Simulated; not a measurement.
# Trilayer H-MoS2: surface electronic structure

Wanted: the bands by layer, the work function or ionisation potential, and valence spectra of trilayer H-MoS2.

Calculated with an electronic-structure code; DFT, PBEsol, plane-wave PAW, default files, scalar-relativistic, in the first sound run; inputs show where later runs differ.

The database entry behind the starting cell differs from later determinations by our own check (about 0.3 % long), so it need not match the best structure at ambient conditions.

### Step 1. Starting point

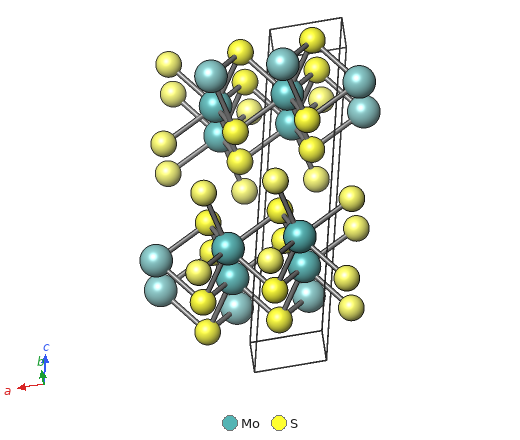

Start, viewed from a free direction; molybdenum teal, sulfur yellow. 2×2×1 cells are drawn. Some periodic images of atoms are drawn too.

### Step 2. The crystal that the slab is cut from

The crystal itself, as given and without relaxation, is the reference for what the surface changes.

The input, input.yaml:

```yaml
crystal:
  lattice:
    - [3.169, 0.0, 0.0]
    - [-1.5845, 2.7444345046, 0.0]
    - [0.0, 0.0, 12.324]
  atoms:
    - { symbol: Mo, position: [0.6666666667, 0.3333333333, 0.75] }
    - { symbol: Mo, position: [0.3333333333, 0.6666666667, 0.25] }
    - { symbol: S, position: [0.6666666667, 0.3333333333, 0.377] }
    - { symbol: S, position: [0.3333333333, 0.6666666667, 0.877] }
    - { symbol: S, position: [0.6666666667, 0.3333333333, 0.123] }
    - { symbol: S, position: [0.3333333333, 0.6666666667, 0.623] }
kpoints:
  mp_grid: { grid: [12, 12, 4] }
scf:
  occupations: { method: fermi_dirac, width: 0.02 }
  n_extra_bands: 12
hamiltonian:
  xc: pbesol
  pseudopotentials: { kind: paw }
output:
  forces: true
  stress: true
  efg: { contact_densities: true }
  dos:
    projected: true
    de: 0.05
    e_range: [-30, 12]
    nscf_kmesh: { grid: [18, 18, 4] }
```

Command:

```sh
> dft run input.yaml --threads 4 --pin off --max-ram 10240MiB --backend cpu --events-out ev --progress --plain --runs-dir out
```

Numbers of over 12 decimals in the logs are rounded to 6 here.

The program printed:

```text
scf.n_extra_bands = 12 over 26 filled bands (N_el = 52.0): the run solves 38 bands
Mo: output.efg is read without spin–orbit coupling, which moves field gradients at and beside such atoms by some per cent and up to a factor of two; PAW files take it under magnetization.noncollinear and magnetization.spin_orbit
Engine: dft, aarch64-unknown-linux-gnu
Pseudopotentials: kind: paw
Pseudopotential: Mo, paw, valence charge 14, recommended cutoff 420 eV (normal), Mo.paw
Pseudopotential: S, paw, valence charge 6, recommended cutoff 420 eV (normal), S.paw
Functional definition: PBEsol
  exchange = pbesol_x
  correlation = pbesol_c
Crystal: 6 atoms, lattice volume = 107.183 Å³
Basis set: ecut = 420 eV, 2081 PW (Γ), exchange–correlation on 48×48×180 points (8 copies of the dense FFT grid, shifted against one another)
Bands: 38, of which v1, the nominal top of the filled ones, is band 26 counted from 1 (25 counted from 0)
Symmetry: 24 space group operations
Space group: P63/mmc (ITA 194), of the structure as read, at distance tolerance 4.8e-5 Å
k-points: 57 of 576
Non-local potential: Mo, projectors of the file, l = 0: 3, l = 1: 2, l = 2: 2, l = 3: 1
Non-local potential: S, projectors of the file, l = 0: 2, l = 1: 2, l = 2: 2
PAW form: soft (Blöchl's): semilocal exchange-correlation on the pseudo side does not see the compensation charge
PAW frozen core: Mo, regenerated for the run's functional, and the local potential with it (the file was generated under x = pbe(κ = 0.804, μ = 0.219515), c = pbe(β = 0.066725))
PAW frozen core: S, regenerated for the run's functional, and the local potential with it (the file was generated under x = pbe(κ = 0.804, μ = 0.219515), c = pbe(β = 0.066725))
PAW one-centre angular grid: Mo, 590 points (default); XC on 64 Gauss nodes
PAW one-centre angular grid: S, 110 points (default); XC on 64 Gauss nodes
Initial density: superposition of atomic densities (neutral atoms: chi_scale 0, normalization atom), corrected by the library's trained network
Initial wavefunctions: pseudopotential atomic-orbital guess
Functional: x = pbesol(κ = 0.804, μ = 0.123457), c = pbesol(β = 0.046)
SCF iter   1: F=—  HF=-13340.309763 eV  |F-HF|=—  |Δ(HF+E_count)|=         —  Δρ=6.60e-3  dr2=3.14e-2  ethr=1.77e-3  ⟨swp⟩=6.6  Hψ=9735  notcnv=0  defer=16
preconditioner: auto → Resta (q_TF=auto, 2.418 Å⁻¹)  ε∞=5.9  [insulator: Δε(μ)=0.840 eV  Ē_g=9.737 eV  σ=0.020 eV  W_gap=1.00  n_scr=26 (ndim 8)  ℏωp=21.5 eV  f_vac=0.016  D(μ)=0.00/eV (n_scr^D=0)  ε∞_Penn≈5.9]
SCF iter   2: F=—  HF=-13340.312261 eV  |F-HF|=—  |Δ(HF+E_count)|=   2.50e-3  Δρ=3.58e-3  dr2=7.09e-3  ethr=6.04e-5  ⟨swp⟩=2.7  Hψ=4046  notcnv=0  defer=228
SCF iter   3: F=—  HF=-13340.313681 eV  |F-HF|=—  |Δ(HF+E_count)|=   1.42e-3  Δρ=1.74e-3  dr2=1.96e-3  ethr=1.36e-5  ⟨swp⟩=3.0  Hψ=3723  notcnv=0  defer=228
SCF iter   4: F=—  HF=-13340.314129 eV  |F-HF|=—  |Δ(HF+E_count)|=   4.48e-4  Δρ=1.88e-4  dr2=8.74e-5  ethr=3.77e-6  ⟨swp⟩=2.1  Hψ=2849  notcnv=0  defer=228
SCF iter   5: F=—  HF=-13340.314179 eV  |F-HF|=—  |Δ(HF+E_count)|=   5.03e-5  Δρ=5.20e-5  dr2=3.21e-6  ethr=1.68e-7  ⟨swp⟩=2.0  Hψ=2686  notcnv=0  defer=228
SCF iter   6: F=—  HF=-13340.314182 eV  |F-HF|=—  |Δ(HF+E_count)|=   2.86e-6  Δρ=1.49e-5  dr2=3.84e-7  ethr=6.17e-9  ⟨swp⟩=2.0  Hψ=2831  notcnv=0  defer=228
SCF iter   7: F=-13340.314183 eV  HF=-13340.314183 eV  |F-HF|=9.47e-9  |Δ(HF+E_count)|=   4.75e-7  Δρ=3.46e-6  dr2=1.86e-8  ethr=1.92e-10  ⟨swp⟩=10.4  Hψ=9546  notcnv=0
SCF 1 converged in 7 iterations: F = -13340.314183 eV  dr2 = 1.86e-8
  greatest PAW one-centre occupation: 0.999 electrons in one spin orbital (limit 2), on the Mo atom at site 1 (counted from 0), in its partial waves of l = 0
NSCF: frozen V_eff on 111 k-points
SCF converged after 7 iterations
Free energy (F): -13340.314183 eV
Harris-Foulkes:  -13340.314183 eV  (|F-HF|=9.47e-9)
Internal energy: -13340.314183 eV  (E = F + TS)
E sigma→0 (E₀):  -13340.314183 eV
Fermi energy:    11.218712 eV
--- Per-component energies (eV) ---
  E_band       = -316.092044
  E_kinetic    = 1309.841004
  E_local      = -3925.035840  (includes V_loc(G=0)·N_el)
  E_nonlocal   = 402.655186
  E_hartree    = 1506.786001
  E_xc         = -750.418088
  E_vxc        = -807.937724  (∫ρ·V_xc dr)
  E_paw        = -8623.592468  (= ΣΔE_a)
  E_vpaw       = -309.192246  (= ΣTr[D̂ρ^β])
  E_aug_tail   = 0.000074  (compensation charges beyond the density's cutoff)
  E_ewald      = -3261.216446
  E_core_change = 0.666396  (= ΣΔE_core)
  E_smearing   = -0.000000  (= −TS)
  E_closure    = 0.000000  (closes the sum)
  Σ components = -13340.314183   (vs F -13340.314183, Δ=0.00e0)
--- Forces (eV/Å), atoms counted from 1 ---
  atom   1  Mo     0.00000000     0.00000000     0.00000000
  atom   2  Mo    -0.00000000    -0.00000000     0.00000000
  atom   3  S      0.00000000    -0.00000000    -0.31273605
  atom   4  S     -0.00000000     0.00000000    -0.31273605
  atom   5  S      0.00000000    -0.00000000     0.31273605
  atom   6  S     -0.00000000     0.00000000     0.31273605
  max |Σ_I F_I| component: 4.63e-18 eV/Å
--- Stress (GPa, compression-positive) ---
       -3.272392       0.000000       0.000000
       -0.000000      -3.272392      -0.000000
       -0.000000      -0.000000      -2.354167
  P = ⅓ Tr σ = -2.9663 GPa (-29.663 kbar)
--- PAW observables at the nuclei: V_zz in 10²¹ V/m², potentials from the cell's mean, atoms counted from 1 ---
  atom   1  Mo V_zz =    -7.493615   η = 0.0000   by run symmetry: allowed
            electrostatic potential = -6351.057026 V   contact ρ = 594304.775297 e/Å³
  atom   2  Mo V_zz =    -7.493615   η = 0.0000   by run symmetry: allowed
            electrostatic potential = -6351.057026 V   contact ρ = 594304.775297 e/Å³
  atom   3  S  V_zz =    -5.252011   η = 0.0000   by run symmetry: allowed
            electrostatic potential = -1636.463442 V   contact ρ = 19704.384846 e/Å³
  atom   4  S  V_zz =    -5.252011   η = 0.0000   by run symmetry: allowed
            electrostatic potential = -1636.463442 V   contact ρ = 19704.384846 e/Å³
  atom   5  S  V_zz =    -5.252011   η = 0.0000   by run symmetry: allowed
            electrostatic potential = -1636.463442 V   contact ρ = 19704.384846 e/Å³
  atom   6  S  V_zz =    -5.252011   η = 0.0000   by run symmetry: allowed
            electrostatic potential = -1636.463442 V   contact ρ = 19704.384846 e/Å³
--- Band table (eV; the first three rows and the last of 57) ---
  k-point 0: bands = [... 22 lower, 8.6791, 9.6287, 9.6422, 10.8153, 12.9068, 12.9068, 12.9344, 12.9344, ... 8 higher]
  k-point 1: bands = [... 22 lower, 8.6722, 8.9565, 10.1771, 10.7510, 12.9075, 12.9075, 12.9246, 12.9246, ... 8 higher]
  k-point 2: bands = [... 22 lower, 8.6557, 8.6557, 10.5463, 10.5463, 12.9123, 12.9123, 12.9123, 12.9123, ... 8 higher]
  k-point 56: bands = [... 22 lower, 7.9498, 7.9498, 10.0995, 10.0995, 11.8487, 11.8487, 13.0669, 13.0669, ... 8 higher]
```

It took 6.8 s on 4 threads of Arm Neoverse V2, shared host; peak memory 0.56 GiB; 25 s of CPU time.

This step gave:

* free energy: -13340.3142 eV
* Fermi energy: 11.22 eV
* symmetry operations: 24
* pressure: -2.966 GPa
* gap on the k-mesh: 0.8415 eV
* zero of energy: valence-band maximum
* share of occupied states in no projected shell: 0.0109 of the occupied states in the window

The DOS has structure finer than the step of the table below, so its rows give means over 2 eV, whole bins alone (the curve runs from -16.4 to 6.58 eV). Peaks (eV: height): total -12.7: 11.3, -3.8: 9.76, 1.6: 10.2, 2.1: 10.8; S 3p -6.0: 5.04, -4.5: 4.29, -3.8: 5.66, -2.6: 5.88; Mo 4d -3.8: 3.72, -1.4: 4.49, 1.6: 7.30, 2.1: 5.99; S 3s -12.7: 9.12; Mo 5p* -2.6: 0.192, 2.1: 0.439.

* holds the states left over by the projection beside any projected weight of its own. Table of DOS by E, zero at the valence-band maximum; means over each step; values in states/eV/cell:

```tsv
E (eV)	total	S 3p	Mo 4d	S 3s	Mo 5p*	Mo 5s
-14	2.00	0.0730	0.114	1.50	0.0209	0.289
-12	2.00	0.0398	0.305	1.62	0.0146	0.0228
-10	0	0	0	0	0	0
-8	3.2e-5	2.0e-5	8.8e-6	0	0	1.3e-6
-6	3.23	2.06	0.960	0.0758	0.0471	0.0941
-4	5.07	3.02	1.65	0.205	0.0939	0.0878
-2	5.26	3.11	1.90	0.110	0.118	0.0303
0	0.485	0.172	0.290	0.0119	0.00892	0.00240
2	5.98	2.04	3.51	0.130	0.241	0.0575
4	1.98	0.868	0.910	0.0988	0.0969	0.00222
```

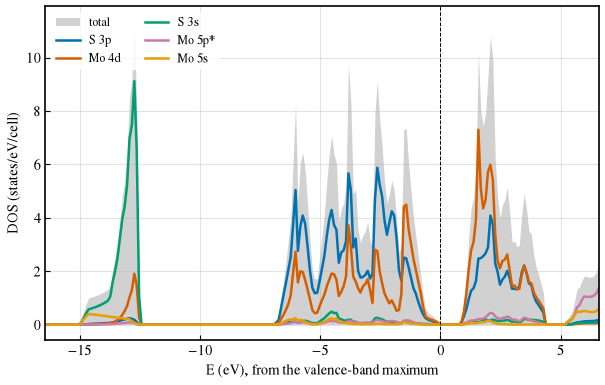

DOS against E.

This run's widths, added to any smearing of the DOS itself: Gaussian 0.3 eV, Lorentzian 0.1 eV. Intensity against binding energy, zero at the valence-band maximum; values in % of the maximum within 13 eV:

```tsv
binding energy (eV)	21.2 eV	100 eV	1486.7 eV	8047.8 eV
0	2.64	1.09	0.989	0.250
2	61.0	51.9	18.9	4.37
4	78.6	49.3	27.8	7.58
6	80.1	50.4	27.1	6.96
8	0.571	0.439	0.259	0.119
10	0.193	0.298	0.238	0.194
12	-	2.17	2.14	2.12
14	-	14.9	13.9	16.2
16	-	0.262	0.241	0.251
```

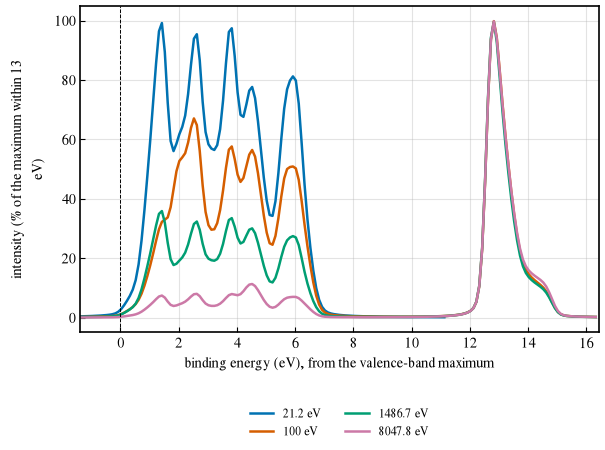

Intensity, plotted against binding energy.

Maxima picked by a test of local sharpness, so broad peaks and shoulders can be missing; peaks within 0.45 eV of a curve's cut are left out. Valence peaks, by row:

```tsv
photon energy (eV)	binding energy (eV)	height (% of the maximum within 13 eV)	main shell	its share (%)
21.2	5.948	81.39	Mo 4d	53.13
21.2	4.498	77.96	S 3p	49.91
21.2	3.798	98.63	Mo 4d	56.27
21.2	2.598	96.35	S 3p	50.86
21.2	1.398	100	Mo 4d	76.66
100	12.8	100	S 3s	97.16
100	5.948	50.93	S 3p	95.6
100	4.498	56.49	S 3p	88.18
100	3.798	58.13	S 3p	94.74
100	2.548	67.32	S 3p	94.8
1487	12.8	100	S 3s	88.97
1487	5.948	27.49	Mo 4d	59.79
1487	4.498	30.19	Mo 4d	48.97
1487	3.798	33.84	Mo 4d	62.34
1487	2.598	32.59	Mo 4d	55.05
1487	1.398	36.21	Mo 4d	80.46
8048	12.8	100	S 3s	97.38
8048	5.948	7.002	Mo 4d	37.35
8048	4.498	11.37	S 3s	52.75
8048	3.848	7.94	Mo 4d	41.09
8048	2.598	8.083	S 3s	37.93
8048	1.398	7.46	Mo 4d	62.15
```

Recipe: projected DOS times atomic cross section and asymmetry factor (linear light, 0° from the polarisation), occupied states only, Fermi edge at 300 K, a Lorentzian width of 0.1 eV growing by 0 eV per eV of binding energy, and a resolution of 0.3 eV. Curves are cut 10 eV under the photon energy, above any shell that the free atom's threshold puts out of reach, or at the lower edge of the window: 11.2 eV at 21.2 eV, 16.4 eV at 100 eV, 16.4 eV at 1486.7 eV and 16.4 eV at 8047.8 eV. Matrix elements of the solid and inelastic losses aren't modelled, nor non-dipole terms, which matter above 3 keV.

Share of each shell in the spectrum's area (%), by photon energy:

```tsv
shell	21.2 eV	100 eV	1486.7 eV	8047.8 eV
Mo 5s	0.0	0.6	1.4	6.0
Mo 4d	55.2	0.6	38.7	10.6
S 3s	0.0	31.2	41.5	78.1
S 3p	44.7	67.7	18.2	4.9
```

Cross sections used, in Mb an electron:

```tsv
shell	21.2 eV	100 eV	1486.7 eV	8047.8 eV
Mo 5s	0.022	0.014	2.2e-4	7.6e-6
Mo 4d	5.0	0.021	8.4e-4	2.5e-6
S 3s	-	0.12	9.8e-4	1.5e-5
S 3p	1.1	0.13	2.5e-4	8.4e-7
```

(Part 1 of 4 ends here.)

[Logs are printed without paths, hosts, clocks, repeated set-up lines and the standing remarks that a program may print on its own settings, such as how far it seeks lower states.]

[Hosts, paths, dates, database ids (printed as entryN), source tags and the programs' standing remarks are cut or masked in the printed files.]

[Maps of the electrostatic potential energy from the program leave out the sawtooth potential of an applied field or a dipole correction, so their vacuum need not be flat; work functions include it.]
